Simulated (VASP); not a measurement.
# Vibrational modes of NiSi₂

NiSi₂, cubic, space group Fm3̄m (No. 225), with a = 5.351 Å. Drawn are two of the zone-centre modes. The arrows give direction and relative size of each atom's displacement. Modes computed with LDA in VASP (12 × 12 × 12 k-points), at the computed lattice constants.

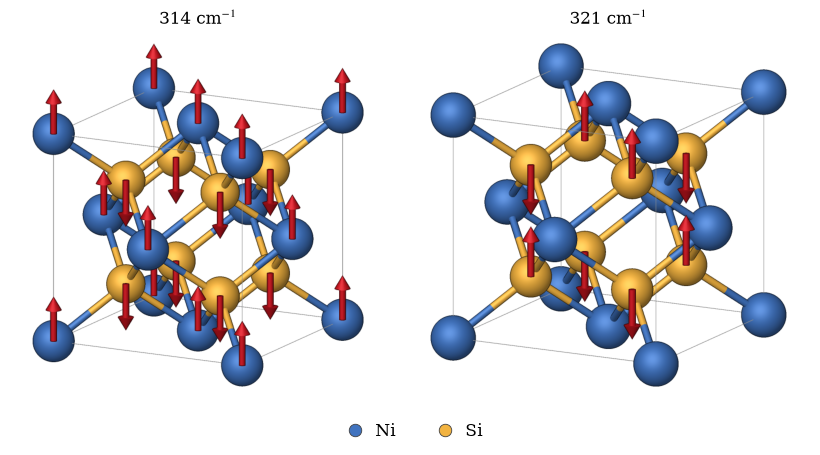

- The mode at 314 cm⁻¹ is threefold, so the motion can also point elsewhere; in it Si has 51 % of the kinetic energy.
- The mode at 321 cm⁻¹ is threefold, so the motion can also point elsewhere; in it the Ni atom stays at rest and the Si atoms move.

The run is spin-polarised.

Run time: 3.2 min on 4 MPI ranks of AMD EPYC 7R43 (Zen 3), shared host (VASP, DFPT phonons, LDA, spin-polarised, Si2Ni, 3 atoms, k-mesh 12×12×12, cutoff 500 eV).
